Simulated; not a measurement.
# Collinear magnetic orders of CeSi2Rh2, part 2 of 3

Wanted: the moments of CeSi2Rh2 and the energy of each order that was tried.

Plane-wave spin-polarised DFT; first run at PBE with U = 6 eV on Ce f; each input names its own settings.

So far, largest site moment (μB): step 2 (run 1 (ferro +)) 0.991.

In doubt: a part-filled 4f shell, where there is one, can sit in one of many states, so energies may not be the lowest and differences between runs may mislead.

## (3) Run 2 (antiferro q=(1/2,1/2,1/2) +−)

Level of this step: PBE with U = 6 eV on Ce f; plane-wave spin-polarised DFT, collinear, default PAW files, self-consistent single point.

Wavevectors q are in fractions of the reciprocal vectors of the first cell as typed.

Opposed moments come next; the k mesh has the same density, so that energies compare.

To compare like with like, the orbital state of the lowest run so far is carried over.

The cell is doubled to 10 atoms to hold this order.

The input, input.yaml:

```yaml
crystal:
  lattice:
    - [-4.0981825748, 4.0981825748, 10.0827088962]
    - [0.0, 0.0, 10.0827088962]
    - [0.0, 4.0981825748, 0.0]
  atoms:
    - { symbol: Ce, position: [0.0, 0.0, 0.0], spin: 1.0 }
    - { symbol: Ce, position: [0.5, 0.0, 0.0], spin: -1.0 }
    - { symbol: Si, position: [0.0, 0.62437742, 0.0] }
    - { symbol: Si, position: [0.5, 0.62437742, 0.0] }
    - { symbol: Si, position: [0.0, 0.37562258, 0.0] }
    - { symbol: Si, position: [0.5, 0.37562258, 0.0] }
    - { symbol: Rh, position: [0.0, 0.25, 0.5] }
    - { symbol: Rh, position: [0.5, 0.25, 0.5] }
    - { symbol: Rh, position: [0.5, 0.75, 0.5] }
    - { symbol: Rh, position: [0.0, 0.75, 0.5] }
magnetization:
  spin_polarized: true
kpoints:
  mp_grid: { grid: [7, 14, 14] }
hamiltonian:
  xc: pbe
  hubbard:
    occupation_matrices:
      a0_more:
        matrix:
          - [0.0059, 0.0, 0.0, 0.0002, 0.0, 0.0, 0.0]
          - [0.0, 0.6015, 0.0, 0.0, 0.0, 0.4793, 0.0]
          - [0.0, 0.0, 0.0072, 0.0, 0.0, 0.0, -0.0011]
          - [0.0002, 0.0, 0.0, 0.0086, 0.0, 0.0, 0.0]
          - [0.0, 0.0, 0.0, 0.0, 0.0056, 0.0, 0.0]
          - [0.0, 0.4793, 0.0, 0.0, 0.0, 0.39, 0.0]
          - [0.0, 0.0, -0.0011, 0.0, 0.0, 0.0, 0.0048]
      a0_less:
        matrix:
          - [0.0055, 0.0, 0.0, -0.0001, 0.0, 0.0, 0.0]
          - [0.0, 0.0057, 0.0, 0.0, 0.0, 0.0003, 0.0]
          - [0.0, 0.0, 0.0063, 0.0, 0.0, 0.0, -0.0008]
          - [-0.0001, 0.0, 0.0, 0.0072, 0.0, 0.0, 0.0]
          - [0.0, 0.0, 0.0, 0.0, 0.0054, 0.0, 0.0]
          - [0.0, 0.0003, 0.0, 0.0, 0.0, 0.0042, 0.0]
          - [0.0, 0.0, -0.0008, 0.0, 0.0, 0.0, 0.0044]
    sites:
      - { site: 0, l: f, u_eff: 6.0, starting_ns: [{ spin: up, occupation_matrix: a0_more }, { spin: down, occupation_matrix: a0_less }] }
      - { site: 1, l: f, u_eff: 6.0, starting_ns: [{ spin: up, occupation_matrix: a0_less }, { spin: down, occupation_matrix: a0_more }] }
scf:
  occupations: { method: fermi_dirac, width: 0.1 }
  lower_state_search: "off"
checkpoint:
  write: ground.run
  compress: false
  write_wavefunctions: false
  write_every: 100000
```

The run is started by

```
$ dft run input.yaml --threads 4 --pin off --max-ram 8192MiB --backend cpu --events-out ev --progress --plain --runs-dir out
```

Numbers of over 12 decimals in the logs are rounded to 6 here.

The program printed:

```text
Warning: crystal.symmetry: narrowed to the stabiliser of the occupation matrices — unitary ops 16 → 8, anti-unitary 16 → 8; lowered by the specified shells (site 0, l: f), (site 1, l: f); largest admitted image defect 2.2e-16, smallest excluded 5.9e-1 — at a splitting's scale: the group the occupation matrices' own texture admits
[...]
band count auto-derived: 73, from the close of a first SCF at 66 (N_el = 108.0; filled up to band 54; 66 by the electrons, moments and atoms)
[...]
Crystal: 10 atoms, lattice volume = 169.340 Å³
Basis set: ecut = 420 eV, 3297 PW (Γ), FFT grids on a1−a2−a3, a2, a3
Bands: 66, of which v1, the nominal top of the filled ones, is band 54 counted from 1 (53 counted from 0)
Symmetry: 8 space group operations
k-points: 256 of 1372
[...]
Starting moments: Σ|m| = 2 μB on 2 of 10 sites
[...]
SCF iter   1: F=—  HF=-41328.156352 eV  |F-HF|=—  |Δ(HF+E_count)|=         —  Δρ=1.01e-1 (↑1.01e-1 ↓1.01e-1)  dr2=9.30e1  dr2_m=1.10e0  M=0.000 μB ∫|m|=2.135 μB  β_m=1.00  ethr=3.10e-3  ⟨swp⟩=7.2  Hψ=75747  notcnv=0  defer=24
[...]
SCF iter   6: F=—  HF=-41314.990803 eV  |F-HF|=—  |Δ(HF+E_count)|=   1.35e-2  Δρ=6.35e-4 (↑6.35e-4 ↓6.35e-4)  dr2=1.75e-3  dr2_m=3.55e-5  M=0.000 μB ∫|m|=2.314 μB  β_m=0.30  ethr=3.48e-5  ⟨swp⟩=5.5  Hψ=35961  notcnv=0  defer=443
[...]
spin-set hold released at iteration 6 (site moments contracting): the magnetisation degrees of freedom join the quasi-Newton model from the next iteration; the mixer history was flushed
SCF iter   7: F=—  HF=-41315.001053 eV  |F-HF|=—  |Δ(HF+E_count)|=   1.03e-2  Δρ=4.55e-4 (↑4.55e-4 ↓4.55e-4)  dr2=1.05e-3  dr2_m=5.12e-6  M=0.000 μB ∫|m|=2.315 μB  β_m=0.65  ethr=1.62e-6  ⟨swp⟩=2.9  Hψ=32760  notcnv=0  defer=419
[...]
SCF iter  14: F=-41315.011929 eV  HF=-41315.011929 eV  |F-HF|=7.60e-9  |Δ(HF+E_count)|=   5.11e-7  Δρ=1.21e-6 (↑1.21e-6 ↓1.21e-6)  dr2=1.55e-8  dr2_m=3.54e-10  M=0.000 μB ∫|m|=2.313 μB  ethr=5.43e-11  ⟨swp⟩=6.9  Hψ=63885  notcnv=0
SCF 1, on 66 bands, converged in 14 iterations: F = -41315.011929 eV; the run's SCF on all bands comes behind
[...]
The result of the SCF on 66 bands, without forces or a stress, told ahead of the SCF on all bands, whose result is the run's:
SCF converged after 14 iterations
Magnetization: 0.0000 μB (54.0000 up, 54.0000 down)
Absolute magnetization: 2.2809 μB (∫|ρ↑−ρ↓|, with the PAW one-centre terms)
[...]
Per-site moments (μB) at R_I (Å): [(0.996380, 1.302496), (-0.996380, 1.302496), (-0.00108285, 0.993696), (0.00108285, 0.993696), (-0.00108285, 0.993696), (0.00108285, 0.993696), (0.010502, 0.993696), (-0.010502, 0.993696), (-0.010502, 0.993696), (0.010502, 0.993696)]
Free energy (F): -41315.011929 eV
[...]
Internal energy: -41314.846820 eV  (E = F + TS)
E sigma→0 (E₀):  -41314.929374 eV
Entropy (-TS):   -0.165108 eV (-16.511 meV/atom)
Fermi energy:    15.828911 eV
[...]
--- Specified on-site occupations, and those of the state reported ---
  electrons in the specified blocks: 2.1246 specified, 2.1240 found
  site 0 (l=f) ↑: largest change of an orbital's occupation 0.0006; electrons 1.0236 specified, 1.0229 found; spectral distance 0.0005
  site 1 (l=f) ↓: largest change of an orbital's occupation 0.0006; electrons 1.0236 specified, 1.0229 found; spectral distance 0.0005
[...]
--- Band table (eV; the first three rows and the last of 512) ---
  k-point 0 ↑: bands = [... 50 lower, 15.0889, 15.6770, 15.6785, 15.7351, 15.7352, 15.9146, 17.0809, 17.8329, ... 8 higher]
  k-point 1 ↑: bands = [... 50 lower, 15.0612, 15.0988, 15.1286, 15.9326, 16.1216, 16.3628, 17.2034, 17.2613, ... 8 higher]
  k-point 2 ↑: bands = [... 50 lower, 14.4058, 15.0850, 15.1518, 16.1884, 16.2969, 16.3826, 16.9306, 17.7299, ... 8 higher]
  k-point 255 ↓: bands = [... 50 lower, 13.4769, 15.4602, 15.4738, 15.6971, 15.8572, 16.0646, 16.0747, 18.0274, ... 8 higher]
Bands: 73, of which v1, the nominal top of the filled ones, is band 54 counted from 1 (53 counted from 0)
[...]
Starting moments: Σ|m| = 2 μB on 2 of 10 sites; this step starts from the density that it was given
iter 1 solved again at ethr=4.65e-7 eV; its pass at ethr=3.10e-3 eV (dr2=5.03e-4 eV) is discarded
SCF iter   1: F=—  HF=-41315.011930 eV  |F-HF|=—  |Δ(HF+E_count)|=         —  Δρ=1.26e-6 (↑1.26e-6 ↓1.26e-6)  dr2=1.55e-8  dr2_m=3.61e-10  M=0.000 μB ∫|m|=2.313 μB  β_m=0.30  ethr=4.65e-7  ⟨swp⟩=4.0  Hψ=128634  notcnv=0
eigensolver tolerance schedule: the retry pair's looser diagonalisation over-reported the residual by 32348.08 of it (diagonalisation noise at an unbounded share of the residual, at the tolerance the schedule requests for it); recorded, not acted on — ethr = c·dr2/N_el stays at c = 1.0e-1
[...]
SCF iter   2: F=-41315.011929 eV  HF=-41315.011929 eV  |F-HF|=8.00e-10  |Δ(HF+E_count)|=   9.10e-7  Δρ=8.46e-7 (↑8.46e-7 ↓8.46e-7)  dr2=6.29e-9  dr2_m=2.82e-10  M=0.000 μB ∫|m|=2.313 μB  ethr=1.44e-11  ⟨swp⟩=12.4  Hψ=93004  notcnv=0
SCF 2 converged in 2 iterations: F = -41315.011929 eV  dr2 = 6.29e-9
SCF converged after 16 iterations (14 of them on 66 bands)
Magnetization: 0.0000 μB (54.0000 up, 54.0000 down)
Absolute magnetization: 2.2809 μB (∫|ρ↑−ρ↓|, with the PAW one-centre terms)
[...]
Per-site moments (μB) at R_I (Å): [(0.996380, 1.302496), (-0.996380, 1.302496), (-0.00108292, 0.993696), (0.00108292, 0.993696), (-0.00108292, 0.993696), (0.00108292, 0.993696), (0.010501, 0.993696), (-0.010501, 0.993696), (-0.010501, 0.993696), (0.010501, 0.993696)]
Free energy (F): -41315.011929 eV
[...]
Internal energy: -41314.846821 eV  (E = F + TS)
E sigma→0 (E₀):  -41314.929375 eV
Entropy (-TS):   -0.165108 eV (-16.511 meV/atom)
Fermi energy:    15.828916 eV
[...]
--- Specified on-site occupations, and those of the state reported ---
  electrons in the specified blocks: 2.1246 specified, 2.1240 found
[...]
--- Band table (eV; the first three rows and the last of 512) ---
  k-point 0 ↑: bands = [... 50 lower, 15.0889, 15.6770, 15.6785, 15.7351, 15.7352, 15.9146, 17.0809, 17.8329, ... 15 higher]
  k-point 1 ↑: bands = [... 50 lower, 15.0612, 15.0988, 15.1286, 15.9326, 16.1216, 16.3628, 17.2034, 17.2613, ... 15 higher]
  k-point 2 ↑: bands = [... 50 lower, 14.4059, 15.0850, 15.1518, 16.1884, 16.2969, 16.3826, 16.9306, 17.7299, ... 15 higher]
  k-point 255 ↓: bands = [... 50 lower, 13.4769, 15.4602, 15.4738, 15.6971, 15.8572, 16.0646, 16.0747, 18.0274, ... 15 higher]
Occupation matrices written to <dir>
```

It took 2.4 min on 4 threads of Arm Neoverse V2, shared host; peak memory 4.4 GiB; 9.3 min of CPU time.

Site moment by atom:

| atom | site moment (μB) |
| --- | --- |
| Ce1 | 0.996 |
| Ce2 | -0.996 |
| Si3 | -0.001 |
| Si4 | 0.001 |
| Si5 | -0.001 |
| Si6 | 0.001 |
| Rh7 | 0.011 |
| Rh8 | -0.011 |
| Rh9 | -0.011 |
| Rh10 | 0.011 |

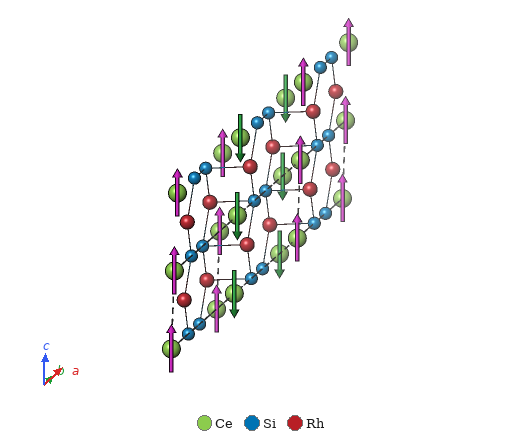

Site moment as arrows, the longest 0.996 μB. Up and down stand for the sign. Arrows give size and sign along the axis of quantisation, drawn up and down the page. The two directions have two colours. 1×1×2 cells are drawn. Some periodic images of atoms are drawn too.

The run ends antiferromagnetic, with moments up to 0.996 μB, 0.244 meV an atom below the first run in free energy.

## (4) Start 3: antiferro q=(0,1/2,0) +−

A self-consistent run from these starting moments shows which magnetic state they lead to.

To compare like with like, the orbital state of the lowest run so far is carried over.

The cell is doubled to 10 atoms to hold this order.

This run holds the same structure in another cell (a 11.630 → 5.815 Å, b 10.083 → 11.630 Å, c 4.098 → 5.815 Å, α 90.0 → 138.7°, β 69.4 → 138.7°, γ 29.9 → 59.8°).

The input, input.yaml:

```yaml
crystal:
  lattice:
    - [-2.0490912874, 2.0490912874, 5.0413544481]
    - [4.0981825748, -4.0981825748, 10.0827088962]
    - [2.0490912874, 2.0490912874, -5.0413544481]
  atoms:
    - { symbol: Ce, position: [0.0, 0.0, 0.0], spin: 1.0 }
    - { symbol: Ce, position: [0.0, 0.5, 0.0], spin: -1.0 }
    - { symbol: Si, position: [0.62437742, 0.31218871, 0.0] }
    - { symbol: Si, position: [0.62437742, 0.81218871, 0.0] }
    - { symbol: Si, position: [0.37562258, 0.18781129, 0.0] }
    - { symbol: Si, position: [0.37562258, 0.68781129, 0.0] }
    - { symbol: Rh, position: [0.75, 0.125, 0.5] }
    - { symbol: Rh, position: [0.75, 0.625, 0.5] }
    - { symbol: Rh, position: [0.25, 0.375, 0.5] }
    - { symbol: Rh, position: [0.25, 0.875, 0.5] }
magnetization:
  spin_polarized: true
kpoints:
  mp_grid: { grid: [14, 7, 14] }
hamiltonian:
  xc: pbe
  hubbard:
    occupation_matrices:
      a0_more:
        matrix:
          - [0.0058, 0.0, 0.0, 0.0001, 0.0, 0.0, 0.0]
          - [0.0, 0.6009, 0.0, 0.0, 0.0, 0.4793, 0.0]
          - [0.0, 0.0, 0.0072, 0.0, 0.0, 0.0, -0.0011]
          - [0.0001, 0.0, 0.0, 0.0082, 0.0, 0.0, 0.0]
          - [0.0, 0.0, 0.0, 0.0, 0.0056, 0.0, 0.0]
          - [0.0, 0.4793, 0.0, 0.0, 0.0, 0.3903, 0.0]
          - [0.0, 0.0, -0.0011, 0.0, 0.0, 0.0, 0.0048]
      a0_less:
        matrix:
          - [0.0055, 0.0, 0.0, 0.0, 0.0, 0.0, 0.0]
          - [0.0, 0.0058, 0.0, 0.0, 0.0, 0.0003, 0.0]
          - [0.0, 0.0, 0.0063, 0.0, 0.0, 0.0, -0.0009]
          - [0.0, 0.0, 0.0, 0.0076, 0.0, 0.0, 0.0]
          - [0.0, 0.0, 0.0, 0.0, 0.0054, 0.0, 0.0]
          - [0.0, 0.0003, 0.0, 0.0, 0.0, 0.0041, 0.0]
          - [0.0, 0.0, -0.0009, 0.0, 0.0, 0.0, 0.0044]
    sites:
      - { site: 0, l: f, u_eff: 6.0, starting_ns: [{ spin: up, occupation_matrix: a0_more }, { spin: down, occupation_matrix: a0_less }] }
      - { site: 1, l: f, u_eff: 6.0, starting_ns: [{ spin: up, occupation_matrix: a0_less }, { spin: down, occupation_matrix: a0_more }] }
scf:
  occupations: { method: fermi_dirac, width: 0.1 }
  lower_state_search: "off"
checkpoint:
  write: ground.run
  compress: false
  write_wavefunctions: false
  write_every: 100000
```

The program printed:

```text
[...]
Crystal: 10 atoms, lattice volume = 169.340 Å³
Basis set: ecut = 420 eV, 3335 PW (Γ), FFT grids on a1+a3, a2+2a3, a3
Bands: 66, of which v1, the nominal top of the filled ones, is band 54 counted from 1 (53 counted from 0)
Symmetry: 4 space group operations
[...]
k-points: 372 of 1372
[...]
Starting moments: Σ|m| = 2 μB on 2 of 10 sites
[...]
k-point 1 ↑: bands = [... 50 lower, 14.4944, 14.5199, 14.8607, 15.1059, 15.7300, 15.9326, 17.1964, 17.2936, ... 15 higher]
  k-point 2 ↑: bands = [... 50 lower, 14.1591, 14.8089, 15.0855, 15.1539, 15.8821, 16.1884, 16.3889, 16.7832, ... 15 higher]
  k-point 371 ↓: bands = [... 50 lower, 14.4282, 15.9540, 15.9672, 16.1323, 16.4701, 17.0227, 17.1016, 17.9886, ... 15 higher]
Occupation matrices written to <dir>
[key lines of the parts left out:]
SCF converged after 16 iterations (14 of them on 66 bands)
Magnetization: 0.0000 μB (54.0000 up, 54.0000 down)
Free energy (F): -41315.008061 eV
Fermi energy:    15.827887 eV
```

The job ended after 3.3 min (4 threads; peak memory 6.2 GiB).

Site moment by atom:

| atom | site moment (μB) |
| --- | --- |
| Ce1 | 0.984 |
| Ce2 | -0.984 |
| Si3 | 0.001 |
| Si4 | -0.001 |
| Si5 | -0.001 |
| Si6 | 0.001 |
| Rh7 | -0.002 |
| Rh8 | 0.002 |
| Rh9 | 0.002 |
| Rh10 | -0.002 |

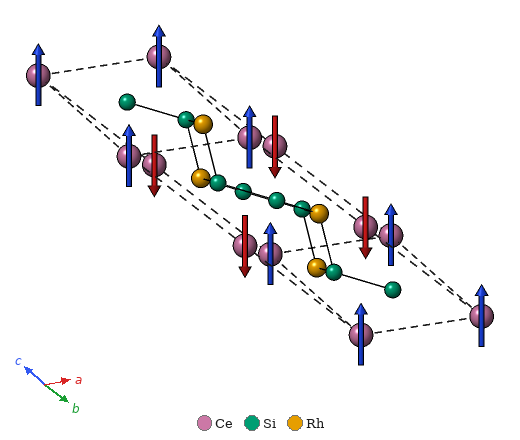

Site moment as arrows, the longest 0.984 μB. Up and down stand for the sign. Arrows give size and sign along the axis of quantisation, drawn up and down the page. The two directions have two colours. Some periodic images of atoms are drawn too.

The run ends antiferromagnetic, with moments up to 0.984 μB, 0.143 meV an atom above the first run in free energy.

(Continued in part 3 of 3.)

[Logs and program files are shortened in this print: banners, set-up blocks, solver, clock and traceback lines can be left out without a mark of their own.]

[Logs are printed without paths, hosts, clocks, repeated set-up lines and the standing remarks that a program may print on its own settings, such as how far it seeks lower states.]

[Hosts, paths, dates, database ids (printed as entryN), source tags and the programs' standing remarks are cut or masked in the printed files.]

[Where a cell is said to come from a database of computed structures, the database is the Materials Project.]
